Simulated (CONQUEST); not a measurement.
System: BP (space group F-43m).

Calculation (CONQUEST 1.3): DFT in numerical atomic orbitals with pseudopotentials, no spin polarisation; energies at scaled volumes of the given cell, shape and fractions fixed, counted from the fit's minimum, third-order Birch-Murnaghan fit. All runs: no spin polarisation.

```
       setting        value
        k mesh        8×8×6
   occupations  Fermi–Dirac
smearing width      0.05 eV
```

Settings that differ: PBE: potentials PseudoDojo-NC-PBE; LDA: potentials PseudoDojo-NC-LDA; PBEsol: potentials PseudoDojo-NC-PBEsol.

Predict the energy against volume, with one curve for each functional. The cases: PBE; LDA; PBEsol.

The fitted equilibrium volumes, smallest first, are LDA 11.467, PBEsol 11.738, PBE 11.938 Å³/atom. The fitted bulk moduli, smallest first, are PBE 159.2, PBEsol 162.9, LDA 167.4 GPa.

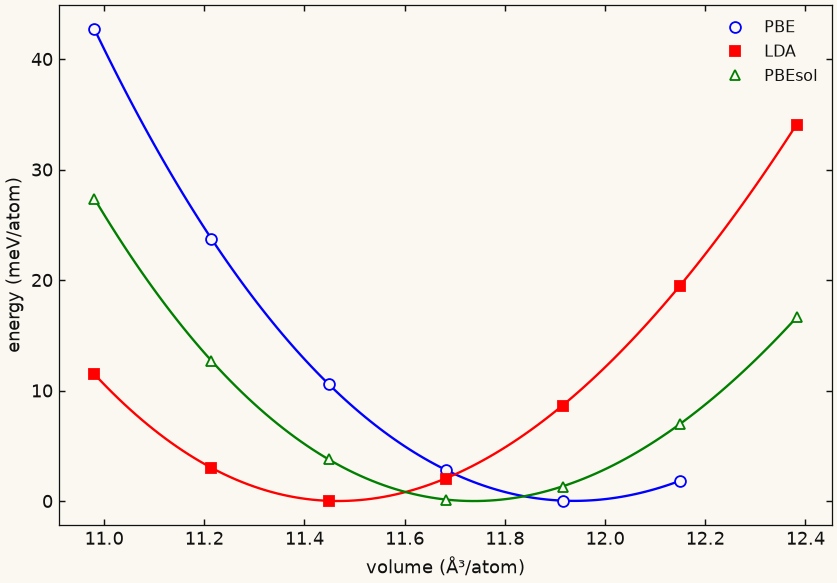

Run times: 3 timed runs behind this needed 5.2 to 5.7 min of wall time each, on one thread of various AMD EPYC and Intel Xeon processors. The hosts were shared with other jobs, which can slow a run.
